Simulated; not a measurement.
# Angle-resolved view of trilayer T-TiS2, part 2 of 3

Aim: the bands that angle-resolved photoemission would see on trilayer T-TiS2, and the vacuum level.

DFT, PBEsol, plane-wave PAW, default files, scalar-relativistic.

So far. Step 2 (The crystal that the slab is cut from): At this lattice the functional leaves a pressure of -3.5 GPa, which narrows the bands against the functional's own equilibrium. At the Fermi level the DOS is 0.21 states/eV a cell, and on the broadened curves Ti 3d holds 53 % of the total there.

## 3. Relaxation

System of this step: TiS2. The cell holds 9 atoms: 6 S and 3 Ti. Its edges and angles: a = 3.412 Å, b = 3.412 Å, c = 29.238 Å, α = 90.0°, β = 90.0°, γ = 120.0°. It derives from TiS2. How the cell was made: sheets cut from a layered crystal; 3 sheets. Regions: L1, 1 atom (1 S); L2, 1 atom (1 Ti); L3, 1 atom (1 S); mid, 1 atom (1 Ti); rest, 5 atoms (4 S and 1 Ti). Vacuum lies along c.

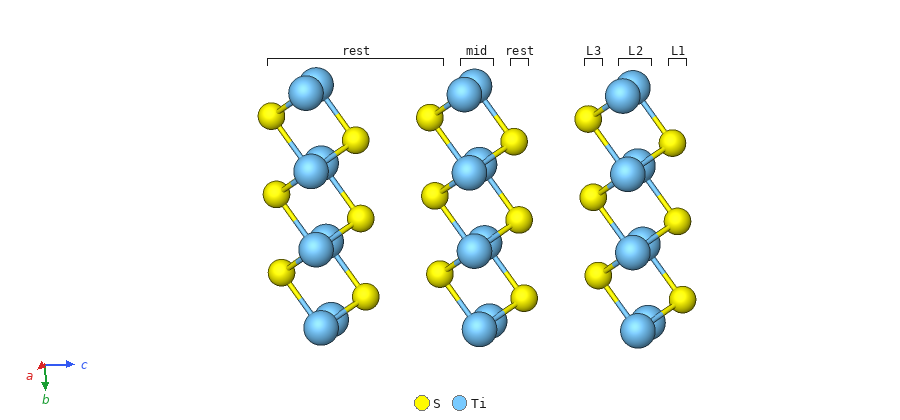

The cell of this step (sulfur yellow, titanium blue). 1×3×1 cells are drawn. Some periodic images of atoms are drawn too.

Levels and vacuum steps follow bond lengths, so the atoms are relaxed first. A dispersion term is on, which sets the spacing of the sheets.

input.yaml

```yaml
crystal:
  lattice:
    - [3.412, 0.0, 0.0]
    - [-1.706, 2.954878678, 0.0]
    - [0.0, 0.0, 29.2375]
  atoms:
    - { symbol: S, position: [0.333333333, 0.666666667, 0.74348012] }
    - { symbol: Ti, position: [0.0, 0.0, 0.694784096] }
    - { symbol: S, position: [0.666666667, 0.333333333, 0.646088072] }
    - { symbol: S, position: [0.333333333, 0.666666667, 0.548696024] }
    - { symbol: Ti, position: [0.0, 0.0, 0.5] }
    - { symbol: S, position: [0.666666667, 0.333333333, 0.451303976] }
    - { symbol: S, position: [0.333333333, 0.666666667, 0.353911928] }
    - { symbol: Ti, position: [0.0, 0.0, 0.305215904] }
    - { symbol: S, position: [0.666666667, 0.333333333, 0.25651988] }
kpoints:
  mp_grid: { grid: [6, 6, 1] }
scf:
  occupations: { method: fermi_dirac, width: 0.02 }
  n_extra_bands: 9
hamiltonian:
  xc: pbesol
  pseudopotentials: { kind: paw }
  dispersion: d3bj
output:
  forces: true
  write_potential: true
  volumetric_format: []
relax:
  f_tol: 0.03
  max_steps: 45
```

Started as:

```console
> dft run input.yaml --threads 2 --pin off --max-ram 6144MiB --backend cpu --events-out ev --progress --plain --runs-dir out
```

Numbers of over 12 decimals in the logs are rounded to 6 here.

Output:

```text
[...]
Crystal: 9 atoms, lattice volume = 294.774 Å³
Basis set: ecut = 420 eV, 5749 PW (Γ), exchange–correlation on 48×48×400 points (8 copies of the dense FFT grid, shifted against one another)
Bands: 45, of which v1, the nominal top of the filled ones, is band 36 counted from 1 (35 counted from 0)
Symmetry: 12 space group operations
[...]
k-points: 7 of 36
[...]
SCF iter   1: F=—  HF=-12745.615238 eV  |F-HF|=—  |Δ(HF+E_count)|=         —  Δρ=3.66e-3  dr2=6.65e-2  ethr=1.77e-3  ⟨swp⟩=7.4  Hψ=1413  notcnv=0
[...]
SCF iter   6: F=-12745.603900 eV  HF=-12745.603912 eV  |F-HF|=1.16e-5  |Δ(HF+E_count)|=   9.64e-8  Δρ=3.70e-5  dr2=1.46e-5  ethr=3.12e-8  ⟨swp⟩=10.4  Hψ=2760  notcnv=0
SCF 1 converged in 6 iterations: F = -12745.603900 eV  dr2 = 1.46e-5
[...]
relax step   1: F+E_penalty+E_count = -12745.60390030 eV  Δ(F+E_penalty+E_count) = +0.000e0 eV  max|allowed force component| = 3.279e-1 eV/Å  Δτ_max = 0.0000 Å  (6 SCF iters, dr2 threshold 2.25e-5 eV, accepted)
[...]
iter 1 solved again at ethr=5.66e-4 eV; its pass at ethr=3.10e-3 eV (dr2=4.08e-1 eV) is discarded
[...]
SCF iter   7: F=-12745.684803 eV  HF=-12745.684802 eV  |F-HF|=1.30e-7  |Δ(HF+E_count)|=   7.34e-7  Δρ=9.75e-6  dr2=2.26e-7  ethr=9.33e-9  ⟨swp⟩=11.9  Hψ=2657  notcnv=0
SCF 2 converged in 7 iterations: F = -12745.684803 eV  dr2 = 2.26e-7
  Residual-converged pass: ⟨swp⟩=1.0  Hψ=343  notcnv=0  max |occ|·‖R‖ = 7.0e-9 eV (tolerance 1.0e-8 eV)  dr2=2.26e-7  dr2_onsite=2.01e-8  max |Δocc| = 6.2e-11
relax step   2: F+E_penalty+E_count = -12745.68480253 eV  Δ(F+E_penalty+E_count) = -8.090e-2 eV  max|allowed force component| = 6.393e-2 eV/Å  Δτ_max = 0.1941 Å  (7 SCF iters, dr2 threshold 6.72e-6 eV, accepted)
[...]
SCF iter   8: F=-12745.721198 eV  HF=-12745.721197 eV  |F-HF|=5.51e-8  |Δ(HF+E_count)|=   3.70e-7  Δρ=1.83e-6  dr2=7.72e-9  ethr=1.39e-10  ⟨swp⟩=10.4  Hψ=2312  notcnv=0
SCF 3 converged in 8 iterations: F = -12745.721198 eV  dr2 = 7.72e-9
relax step   3: F+E_penalty+E_count = -12745.72119755 eV  Δ(F+E_penalty+E_count) = -3.640e-2 eV  max|allowed force component| = 9.493e-2 eV/Å  Δτ_max = 0.1950 Å  (8 SCF iters, accepted)
SCF iter   1: F=—  HF=-12745.725942 eV  |F-HF|=—  |Δ(HF+E_count)|=         —  Δρ=2.14e-3  dr2=1.64e-2  ethr=2.00e-4  ⟨swp⟩=3.9  Hψ=732  notcnv=0  defer=11
[...]
SCF iter   6: F=-12745.723050 eV  HF=-12745.723050 eV  |F-HF|=2.17e-8  |Δ(HF+E_count)|=   1.92e-7  Δρ=3.74e-6  dr2=8.20e-8  ethr=1.39e-10  ⟨swp⟩=9.0  Hψ=2535  notcnv=0
SCF 4 converged in 6 iterations: F = -12745.723050 eV  dr2 = 8.20e-8
relax step   4: F+E_penalty+E_count = -12745.72305012 eV  Δ(F+E_penalty+E_count) = -1.853e-3 eV  max|allowed force component| = 9.791e-3 eV/Å  Δτ_max = 0.0357 Å  (6 SCF iters, accepted)
NSCF: frozen V_eff on 7 k-points
the band table was solved once a step of the walk had ended and its energy, with any forces and stress, was formed, with the checks that follow a solve (1596 applications of the Hamiltonian). They found nothing against the state; the energy, forces and stress were not computed again (output.eigenvalues in the input reference)
WARN: The input density's exchange-correlation potential varies sharply where the density is thin. Do not read a vacuum level from v_tot or v_xc, or from such a field of the output density. On a cell that repeats whose density bears no net charge and no dipole along the vacuum's axis use v_es (v_loc + v_h of the components); under efield.dipole_correction with no amplitude use v_es + v_field, which holds any external [...]
SCF converged after 6 iterations
Free energy (F): -12745.723050 eV
[...]
Internal energy: -12745.719397 eV  (E = F + TS)
E sigma→0 (E₀):  -12745.721224 eV
Entropy (-TS):   -0.003653 eV (-0.406 meV/atom)
Fermi energy:    2.094323 eV
[...]
--- Forces (eV/Å), atoms counted from 1 ---
  atom   1  S     -0.00000000    -0.00000000    -0.00314360
  atom   2  Ti    -0.00000000     0.00000000     0.00979114
  atom   3  S      0.00000000     0.00000000    -0.00333096
  atom   4  S     -0.00000000    -0.00000000     0.00057156
  atom   5  Ti     0.00000000     0.00000000     0.00000000
  atom   6  S      0.00000000     0.00000000    -0.00057156
  atom   7  S      0.00000000    -0.00000000     0.00333096
  atom   8  Ti     0.00000000    -0.00000000    -0.00979114
  atom   9  S     -0.00000000     0.00000000     0.00314360
  max |Σ_I F_I| component: 1.33e-17 eV/Å
--- Band table (eV; the first three rows and the last of 7) ---
  k-point 0: bands = [... 32 lower, 2.0394, 2.0394, 2.1349, 2.1349, 2.4968, 2.4968, 2.5102, 2.5102, ... 5 higher]
  k-point 1: bands = [... 32 lower, 1.1480, 1.2630, 1.3083, 1.8533, 2.6275, 2.6503, 2.6670, 3.2899, ... 5 higher]
  k-point 2: bands = [... 32 lower, 0.6275, 0.6698, 0.7695, 1.2034, 2.2511, 2.3494, 2.4251, 3.5608, ... 5 higher]
  k-point 6: bands = [... 32 lower, -0.2876, -0.2024, -0.0579, -0.0579, 3.1378, 3.1534, 3.1738, 3.5758, ... 5 higher]
--- Relaxed structure (4 steps of the walk, 4 accepted, 0 SCFs on fresh bases) ---
  F+E_penalty+E_count = -12745.72305012 eV   max|allowed force component| = 9.791e-3 eV/Å
  atoms:
    - { symbol: S, position: [0.333333, 0.666667, 0.729058] }
    - { symbol: Ti, position: [-1.4775929121964008e-17, 0, 0.681333] }
    - { symbol: S, position: [0.666667, 0.333333, 0.633851] }
    - { symbol: S, position: [0.333333, 0.666667, 0.547502] }
    - { symbol: Ti, position: [0, 0, 0.500000] }
    - { symbol: S, position: [0.666667, 0.333333, 0.452498] }
    - { symbol: S, position: [0.333333, 0.666667, 0.366149] }
    - { symbol: Ti, position: [1.4775929121964014e-17, 0, 0.318667] }
    - { symbol: S, position: [0.666667, 0.333333, 0.270942] }
```

The job ended after 15 s (2 threads of Arm Neoverse V1, shared host; peak memory 0.58 GiB; 30 s of CPU time).

Step by step:

| step | energy less that of the first step (eV) | largest force component (eV/Å) |
| --- | --- | --- |
| 1 | 0.0000 | 0.3279 |
| 2 | -0.0809 | 0.0639 |
| 3 | -0.1173 | 0.0949 |
| 4 | -0.1192 | 0.0098 |

Forces are held to the 12 operations that the run works with; a distortion that breaks them can't arise in this run.

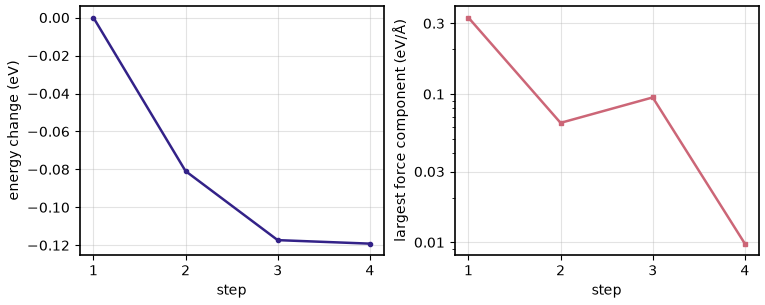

Energy and largest force along the relaxation.

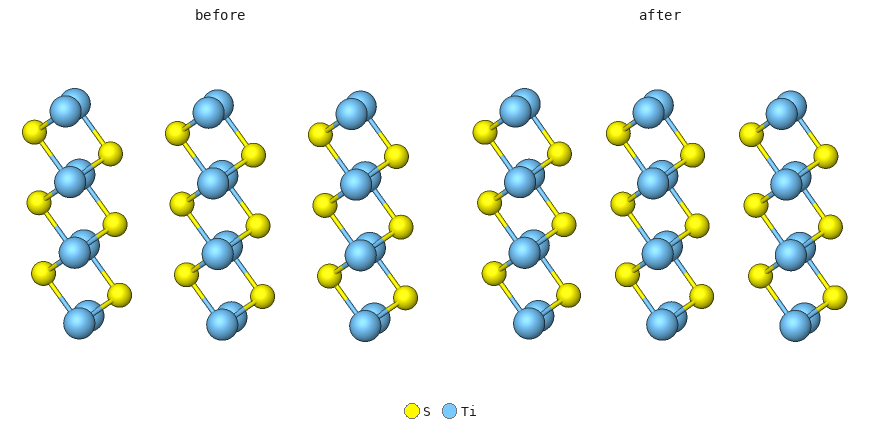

The structure before and after the relaxation, drawn at the same scale.

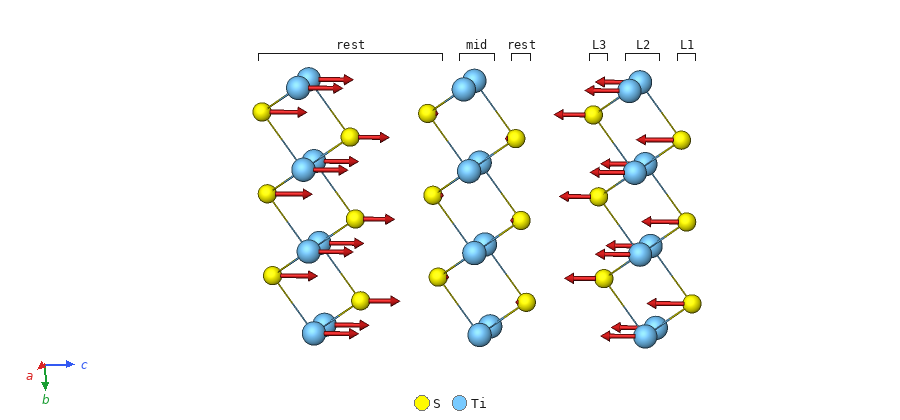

Displacements in the relaxation, exaggerated; the longest in the cell stands for 0.42 Å. 1×3×1 cells are drawn. Some periodic images of atoms are drawn too.

The atoms that moved most (Å):

| atom | dx | dy | dz | length |
| --- | --- | --- | --- | --- |
| S9 | 0.000 | 0.000 | 0.422 | 0.422 |
| S1 | 0.000 | 0.000 | -0.422 | 0.422 |
| Ti8 | 0.000 | 0.000 | 0.393 | 0.393 |
| Ti2 | 0.000 | 0.000 | -0.393 | 0.393 |
| S7 | 0.000 | 0.000 | 0.358 | 0.358 |
| S3 | 0.000 | 0.000 | -0.358 | 0.358 |
| S6 | 0.000 | 0.000 | 0.035 | 0.035 |
| S4 | 0.000 | 0.000 | -0.035 | 0.035 |

Numbers from this step:

```yaml
free_energy: -12745.7231 eV
energy_at_zero_smearing: -12745.7212 eV
smearing_term_ts: 0.003653 eV
fermi_energy: 2.094 eV
work_function_upper_face: 5.850 eV
work_function_lower_face: 5.850 eV
```

The relaxation ends 13 meV an atom lower, with a largest force component of 0.0098 eV/Å.

(Part 2 of 3 ends here.)

[Logs are printed without paths, hosts, clocks, repeated set-up lines and the standing remarks that a program may print on its own settings, such as how far it seeks lower states.]

[Hosts, paths, dates, database ids (printed as entryN), source tags and the programs' standing remarks are cut or masked in the printed files.]

[Maps of the electrostatic potential energy from the program leave out the sawtooth potential of an applied field or a dipole correction, so their vacuum need not be flat; work functions include it.]
